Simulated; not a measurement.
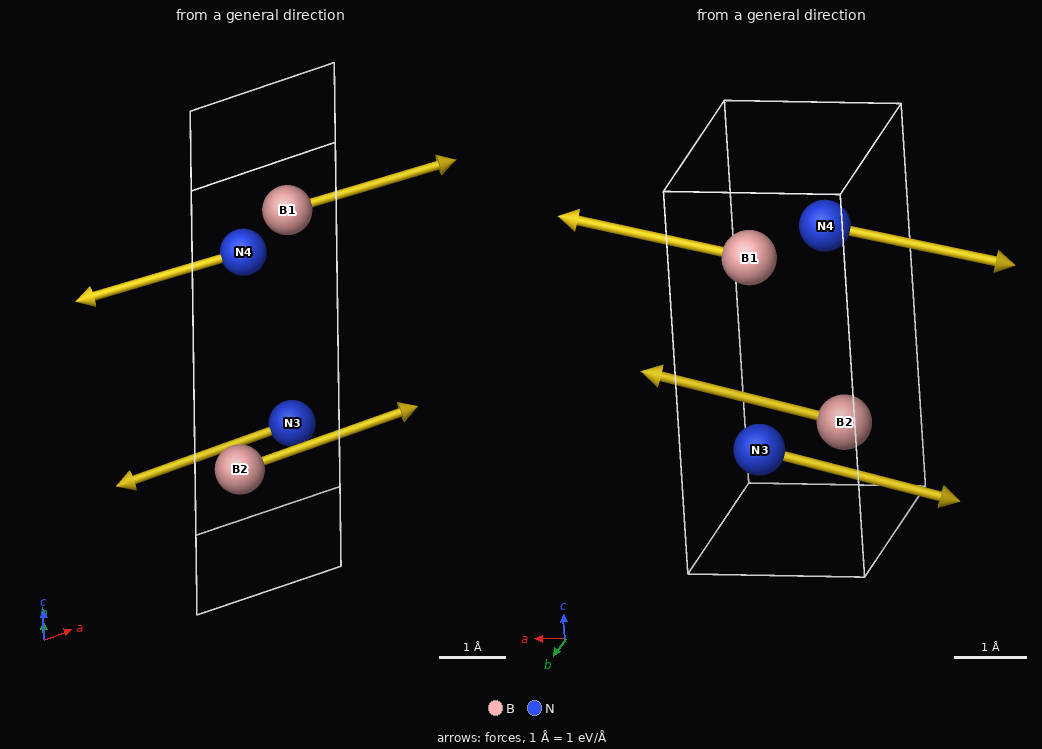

Structure drawing (spheres-only), viewed from two general directions. The edges of the cell (the run's own, in a reduced setting) are marked. The arrows are the computed forces on the atoms.

System: BN. Run with DFT PBEsol, scalar-relativistic, plane waves, PAW and these settings: E_cut = 420 eV, k-points about 0.25 Å⁻¹ apart, Gaussian smearing of 0.05 eV, no spin polarisation.

> Are the atoms in equilibrium?

No. The atoms still feel forces of up to about 2.6 eV/Å, far above a usual threshold of 0.01 to 0.03 eV/Å.

> Give the mean magnitude of the force by element.

Mean magnitudes: about B 2.5 eV/Å, N 2.5 eV/Å.

The structure comes from a structure as deposited in the Crystallography Open Database. The cell was then strained or its atoms displaced on purpose. The program was used for an electronic-structure calculation on it.

Run time: the PBEsol single point behind this (4 atoms in its input) needed 11 s (wall time) on one thread of AMD EPYC 7R43 (Zen 3), with a peak memory of 0.45 GiB. The host was shared, so the time is rough. The program was a development build.
